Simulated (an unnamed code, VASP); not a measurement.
## SnS: VASP beside the unnamed code

Wanted: the spread between two codes on one cell, functional and k mesh.

Program: the unnamed code. Level of theory: plane waves, with VASP 6.6.1 beside it; band structure at HSE06. Results are calculated unless marked as measured.

### Step 1. The structure

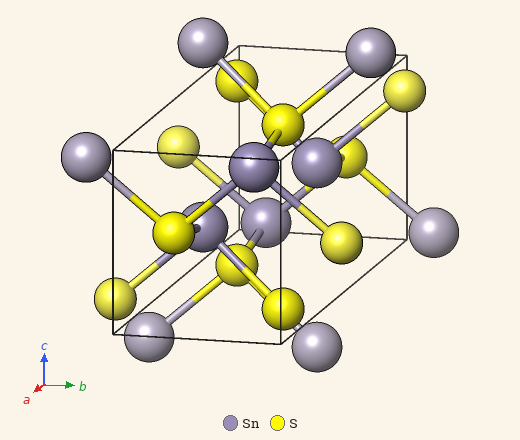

The starting structure, seen slightly off an axis (tin purple, sulfur yellow). Some periodic images of atoms are drawn too.

### Step 2. VASP: band structure, HSE06

Levels along a path test the potential and the projectors away from the mesh points.

Lines of VASP's logs that name or quote its potential files are left out.

Input file INCAR:

```
SYSTEM = SnS
PREC = Accurate
ENCUT = 400
EDIFF = 1E-06
NELM = 100
ISMEAR = 0
SIGMA = 0.02
LREAL = .FALSE.
ALGO = Normal
LHFCALC = .TRUE.
AEXX = 0.25
GGA = PE
HFSCREEN = 0.2
LASPH = .TRUE.
NBANDS = 49
PRECFOCK = Fast
LORBIT = 11
LWAVE = .FALSE.
LCHARG = .FALSE.
KPAR = 2
```

Input file POSCAR:

```
SnS
1.0
   11.2000000000      0.0000000000      0.0000000000
    0.0000000000      3.9870000000      0.0000000000
    0.0000000000      0.0000000000      4.3340000000
Sn S
4 4
Direct
    0.1194000000      0.2500000000      0.1198000000
    0.3806000000      0.7500000000      0.6198000000
    0.6194000000      0.2500000000      0.3802000000
    0.8806000000      0.7500000000      0.8802000000
    0.8508000000      0.2500000000      0.4793000000
    0.6492000000      0.7500000000      0.9793000000
    0.3508000000      0.2500000000      0.0207000000
    0.1492000000      0.7500000000      0.5207000000
```

Input file KPOINTS:

```
Automatic mesh
0
Gamma
2 4 3
0 0 0
```

Input file KPOINTS_OPT:

```
Line mode
6
Line-mode
Reciprocal
  0.00000000   0.00000000   0.00000000 GAMMA
  0.00000000   0.50000000   0.00000000 X

  0.00000000   0.50000000   0.00000000 X
  0.00000000   0.50000000   0.50000000 S

  0.00000000   0.50000000   0.50000000 S
  0.00000000   0.00000000   0.50000000 Y

  0.00000000   0.00000000   0.50000000 Y
  0.00000000   0.00000000   0.00000000 GAMMA

  0.00000000   0.00000000   0.00000000 GAMMA
  0.50000000   0.00000000   0.00000000 Z

  0.50000000   0.00000000   0.00000000 Z
  0.50000000   0.50000000   0.00000000 U

  0.50000000   0.50000000   0.00000000 U
  0.50000000   0.50000000   0.50000000 R

  0.50000000   0.50000000   0.50000000 R
  0.50000000   0.00000000   0.50000000 T

  0.50000000   0.00000000   0.50000000 T
  0.50000000   0.00000000   0.00000000 Z

  0.00000000   0.00000000   0.50000000 Y
  0.50000000   0.00000000   0.50000000 T

  0.50000000   0.50000000   0.00000000 U
  0.00000000   0.50000000   0.00000000 X

  0.00000000   0.50000000   0.50000000 S
  0.50000000   0.50000000   0.50000000 R
```

PAW data sets: Sn_d and S (PBE family, release 64).

Started as:

```
$ mpirun -np 8 vasp_std
```

Numbers of over 12 decimals in the logs are rounded to 6 here.

Log:

```text
[banner, memory and clock lines left out]
running    8 mpi-ranks, on    1 nodes
 distrk:  each k-point on    4 cores,    2 groups
 distr:  one band on    1 cores,    4 groups

 POSCAR found type information on POSCAR SnS
 POSCAR found :  2 types and       8 ions
|                                                                             |
|           W    W    AA    RRRRR   N    N  II  N    N   GGGG   !!!           |
|           W    W   A  A   R    R  NN   N  II  NN   N  G    G  !!!           |
|           W    W  A    A  R    R  N N  N  II  N N  N  G       !!!           |
|           W WW W  AAAAAA  RRRRR   N  N N  II  N  N N  G  GGG   !            |
|           WW  WW  A    A  R   R   N   NN  II  N   NN  G    G                |
|           W    W  A    A  R    R  N    N  II  N    N   GGGG   !!!           |
|                                                                             |
|     For optimal performance we recommend to set                             |
|       NCORE = 2 up to number-of-cores-per-socket                            |
|     NCORE specifies how many cores store one orbital (NPAR=cpu/NCORE).      |
|     This setting can greatly improve the performance of VASP for DFT.       |
|     The default, NCORE=1 might be grossly inefficient on modern             |
|     multi-core architectures or massively parallel machines. Do your        |
|     Unfortunately you need to use the default for GW and RPA                |
|     calculations (for HF NCORE is supported but not extensively tested      |
|     yet).                                                                   |
|                                                                             |

 LDA part: xc-table for (Slater+PW92), standard interpolation
|                                                                             |
|           W    W    AA    RRRRR   N    N  II  N    N   GGGG   !!!           |
|           W    W   A  A   R    R  NN   N  II  NN   N  G    G  !!!           |
|           W    W  A    A  R    R  N N  N  II  N N  N  G       !!!           |
|           W WW W  AAAAAA  RRRRR   N  N N  II  N  N N  G  GGG   !            |
|           WW  WW  A    A  R   R   N   NN  II  N   NN  G    G                |
|           W    W  A    A  R    R  N    N  II  N    N   GGGG   !!!           |
|                                                                             |
|     The number of bands has been changed from the values supplied in        |
|     The orbitals not found in the WAVECAR file will be initialized with     |
|     random numbers, which is usually adequate. For correlated               |
|     calculations, however, you should redo the groundstate calculation.     |
|     I found NBANDS = 49. Now, NBANDS = 52.                                  |
|                                                                             |

 found WAVECAR, reading the header
  number of bands has changed, file:    49 present:    52
  trying to continue reading WAVECAR, but it might fail
 POSCAR, INCAR and KPOINTS ok, starting setup
 FFT: planning ... GRIDC
 FFT: planning ... GRID_SOFT
 FFT: planning ... GRID
 reading WAVECAR
 random initialization beyond band           49
 the WAVECAR file was read successfully
 initial charge from wavefunction
 entering main loop
       N       E                     dE             d eps       ncg     rms          rms(c)
DAV:   1    -0.425009910937E+02   -0.42501E+02   -0.12540E+00  1288   0.703E+00    0.177E+00
DAV:   2    -0.425334648240E+02   -0.32474E-01   -0.20692E-01  1328   0.221E+00    0.127E+00
DAV:   3    -0.425320496118E+02    0.14152E-02   -0.16095E-02  1936   0.595E-01    0.823E-01
DAV:   4    -0.425312342868E+02    0.81533E-03   -0.15947E-03  1636   0.191E-01    0.490E-01
DAV:   5    -0.425310900607E+02    0.14423E-03   -0.39189E-04  1652   0.996E-02    0.285E-01
DAV:   6    -0.425310321100E+02    0.57951E-04   -0.65228E-05  1624   0.434E-02    0.162E-01
DAV:   7    -0.425310146010E+02    0.17509E-04   -0.25282E-05  1392   0.228E-02    0.909E-02
DAV:   8    -0.425310106909E+02    0.39101E-05   -0.65188E-06  1200   0.120E-02    0.528E-02
DAV:   9    -0.425310102567E+02    0.43417E-06   -0.18720E-06   992   0.791E-03
   1 F= -.42531010E+02 E0= -.42531010E+02  d E =-.774572E-28
 Start KPOINTS_OPT (optional k-point list driver)
k-point batch [1-12\72]
       N       E                     dE             ncg
DAV:   1     0.307754861195E+04   -0.15035E+05     1356
DAV:   2    -0.648308986649E+04   -0.95606E+04     1256
DAV:   3    -0.831331995196E+04   -0.18302E+04     1436
DAV:   4    -0.849009156088E+04   -0.17677E+03     1416
DAV:   5    -0.849757096448E+04   -0.74794E+01     1532
DAV:   6    -0.849787279863E+04   -0.30183E+00     1552
DAV:   7    -0.849788739180E+04   -0.14593E-01     1836
DAV:   8    -0.849788782838E+04   -0.43658E-03     1644
DAV:   9    -0.849788784309E+04   -0.14709E-04     1104
DAV:  10    -0.849788784369E+04   -0.59879E-06      900
[...]
k-point batch [61-72\72]
       N       E                     dE             ncg
DAV:   1     0.289687879596E+04   -0.22434E+05     1356
DAV:   2    -0.666766598386E+04   -0.95645E+04     1280
DAV:   3    -0.841078299548E+04   -0.17431E+04     1408
DAV:   4    -0.856341972974E+04   -0.15264E+03     1424
DAV:   5    -0.857013898022E+04   -0.67193E+01     1432
DAV:   6    -0.857041558731E+04   -0.27661E+00     1548
DAV:   7    -0.857043058763E+04   -0.15000E-01     1804
DAV:   8    -0.857043098296E+04   -0.39533E-03     1616
DAV:   9    -0.857043099230E+04   -0.93440E-05     1088
DAV:  10    -0.857043099275E+04   -0.45156E-06      840
```

From OUTCAR (step 2):

```text
ion  position               nearest neighbor table
   1  0.119  0.250  0.120-   7 2.63   8 2.67   8 2.67   4 3.49   4 3.49
   2  0.381  0.750  0.620-   8 2.63   7 2.67   7 2.67   3 3.49   3 3.49
   3  0.619  0.250  0.380-   5 2.63   6 2.67   6 2.67   2 3.49   2 3.49
   4  0.881  0.750  0.880-   6 2.63   5 2.67   5 2.67   1 3.49   1 3.49
   5  0.851  0.250  0.479-   3 2.63   4 2.67   4 2.67
   6  0.649  0.750  0.979-   4 2.63   3 2.67   3 2.67
   7  0.351  0.250  0.021-   1 2.63   2 2.67   2 2.67
   8  0.149  0.750  0.521-   2 2.63   1 2.67   1 2.67

  LATTYP: Found a simple orthorhombic cell.
 ALAT       =     3.9870000000
 B/A-ratio  =     1.0870328568
 C/A-ratio  =     2.8091296714

 Subroutine GETGRP returns: Found  8 space group operations
 (whereof  2 operations were pure point group operations)

The static configuration has the point symmetry S_2 .
 The point group associated with its full space group is D_2h.

 Found     12 irreducible k-points:

   k-points           NKPTS =     12   k-points in BZ     NKDIM =     24   number of bands    NBANDS=     52

   dimension x,y,z NGX =    80 NGY =   28 NGZ =   28
   dimension x,y,z NGXF=   160 NGYF=   56 NGZF=   56

   ENCUT  =  400.0 eV  29.40 Ry    5.42 a.u.  18.26  6.50  7.07*2*pi/ulx,y,z

   NELECT =      80.0000    total number of electrons

 k-points in reciprocal lattice and weights: Automatic mesh
   0.00000000  0.00000000  0.00000000       0.042
   0.50000000  0.00000000  0.00000000       0.042
   0.00000000  0.25000000  0.00000000       0.083
   0.50000000  0.25000000  0.00000000       0.083
   0.00000000  0.50000000  0.00000000       0.042
   0.50000000  0.50000000  0.00000000       0.042
   0.00000000  0.00000000  0.33333333       0.083
   0.50000000  0.00000000  0.33333333       0.083
   0.00000000  0.25000000  0.33333333       0.167
   0.50000000  0.25000000  0.33333333       0.167
   0.00000000  0.50000000  0.33333333       0.083
   0.50000000  0.50000000  0.33333333       0.083

  exchange ACFDT corr.  =         0.00000000  see jH, gK, PRB 81, 115126

 average (electrostatic) potential at core
       1 -94.6276       2 -94.6277       3 -94.6277       4 -94.6277       5 -81.5809
       6 -81.5809       7 -81.5809       8 -81.5809

 E-fermi :   6.0299

 k-point     1 :       0.0000    0.0000    0.0000
  band No.  band energies     occupation
    ...
     36       3.3889      2.00000
     37       3.6453      2.00000
     38       4.5850      2.00000
     39       4.9169      2.00000
     40       5.2738      2.00000
     41       7.3319      0.00000
     42       9.4146      0.00000
     43       9.4839      0.00000
     44       9.6213      0.00000
     45       9.9476      0.00000
    ...

 k-point     2 :       0.5000    0.0000    0.0000
  band No.  band energies     occupation
    ...
     36       3.2837      2.00000
     37       3.4131      2.00000
     38       3.4131      2.00000
     39       5.1544      2.00000
     40       5.1545      2.00000
     41       9.1524      0.00000
     42       9.1524      0.00000
     43       9.2269      0.00000
     44       9.2269      0.00000
     45      10.7187      0.00000
    ...

 k-point     3 :       0.0000    0.2500    0.0000
  band No.  band energies     occupation
    ...
     36       3.4723      2.00000
     37       3.9180      2.00000
     38       4.8754      2.00000
     39       5.0548      2.00000
     40       5.7041      2.00000
     41       7.5683      0.00000
     42       7.8802      0.00000
     43       9.0936      0.00000
     44       9.1337      0.00000
     45       9.3753      0.00000
    ...

  energy-cutoff  :      400.00
  volume of cell :      193.53
      direct lattice vectors                 reciprocal lattice vectors
    11.200000000  0.000000000  0.000000000     0.089285714  0.000000000  0.000000000
     0.000000000  3.987000000  0.000000000     0.000000000  0.250815149  0.000000000
     0.000000000  0.000000000  4.334000000     0.000000000  0.000000000  0.230733733

 POSITION                                       TOTAL-FORCE (eV/Angst)
 -----------------------------------------------------------------------------------
      1.33728      0.99675      0.51921         0.068496     -0.000000      0.091600
      4.26272      2.99025      2.68621        -0.068496     -0.000000      0.091600
      6.93728      0.99675      1.64779         0.068496      0.000000     -0.091600
      9.86272      2.99025      3.81479        -0.068496      0.000000     -0.091600
      9.52896      0.99675      2.07729         0.027994      0.000000      0.101180
      7.27104      2.99025      4.24429        -0.027994      0.000000      0.101180
      3.92896      0.99675      0.08971         0.027994      0.000000     -0.101180
      1.67104      2.99025      2.25671        -0.027994      0.000000     -0.101180
 -----------------------------------------------------------------------------------
    total drift:                               -0.000103     -0.000014     -0.000024

  FREE ENERGIE OF THE ION-ELECTRON SYSTEM (eV)
  ---------------------------------------------------
  free  energy   TOTEN  =       -42.5310102567 eV

  energy  without entropy=      -42.5310102567  energy(sigma->0) =      -42.53101026

 total charge
# of ion       s       p       d       tot
------------------------------------------
    1        1.375   0.734  10.013  12.122
    2        1.375   0.734  10.013  12.122
    3        1.375   0.734  10.013  12.122
    4        1.375   0.734  10.013  12.122
    5        1.346   2.365   0.000   3.711
    6        1.346   2.365   0.000   3.711
    7        1.346   2.365   0.000   3.711
    8        1.346   2.365   0.000   3.711
--------------------------------------------------
tot         10.882  12.398  40.053  63.334

[... 3 further parts left out ...]
```

(Part 1 of 2 ends here.)

[Lines on the potential files, build, host, timing and source positions are cut from VASP's logs without a mark.]

[Logs are printed without paths, hosts, clocks, repeated set-up lines and the standing remarks that a program may print on its own settings, such as how far it seeks lower states.]

[Hosts, paths, dates, database ids (printed as entryN), source tags and the programs' standing remarks are cut or masked in the printed files.]
